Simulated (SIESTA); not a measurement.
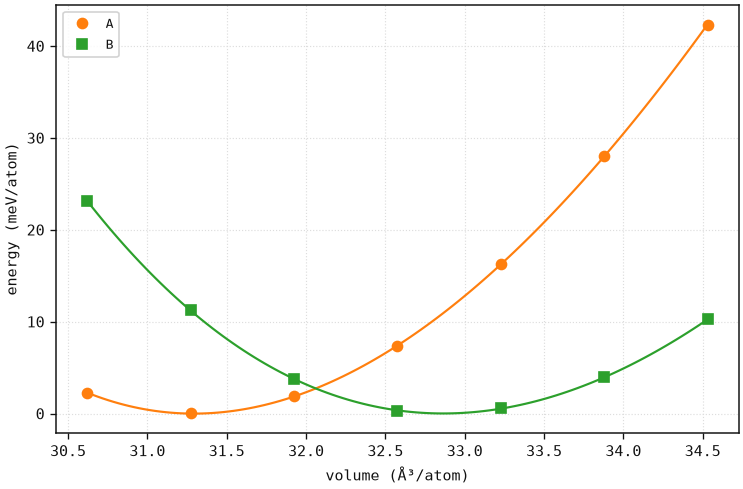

The figure compares two calculations of the energy against volume, each curve from its own zero. The first is for BaS, space group Fm-3m (No. 225).

The cell holds 2 atoms.

Calculation (SIESTA 5.4.2): DFT in numerical atomic orbitals with pseudopotentials, no spin polarisation; energies at scaled volumes of the given cell, shape and fractions fixed, counted from the fit's minimum, third-order Birch-Murnaghan fit. Level: PBEsol with D3(BJ).

```csv
setting,value
k mesh,7×7×7
occupations,Fermi–Dirac
smearing width,0.05 eV
potentials,"PseudoDojo 0.4 standard, converted to PSML"
program settings,"basis DZP, mesh cutoff 500 Ry"
```

In the second, the level changes from PBEsol with D3(BJ) to PBE with D3(BJ). The second calculation uses k mesh 7×7×7.

Which of A and B is the second calculation, and what did the change do?

B. The equilibrium volume rises from 31.29 to 32.86 Å³/atom (+5.0 %) and the bulk modulus falls from 48.6 to 42.5 GPa (−13 %).

V0 and the bulk modulus come from third-order Birch–Murnaghan fits.

Wall times with 2 atoms in the input: PBEsol+D3(BJ) equation of state, 1.7 min; PBE+D3(BJ) equation of state, 1.8 min. They ran on one thread of Arm Neoverse V1. Each time covers all that its run computed. The hosts were shared with other jobs.
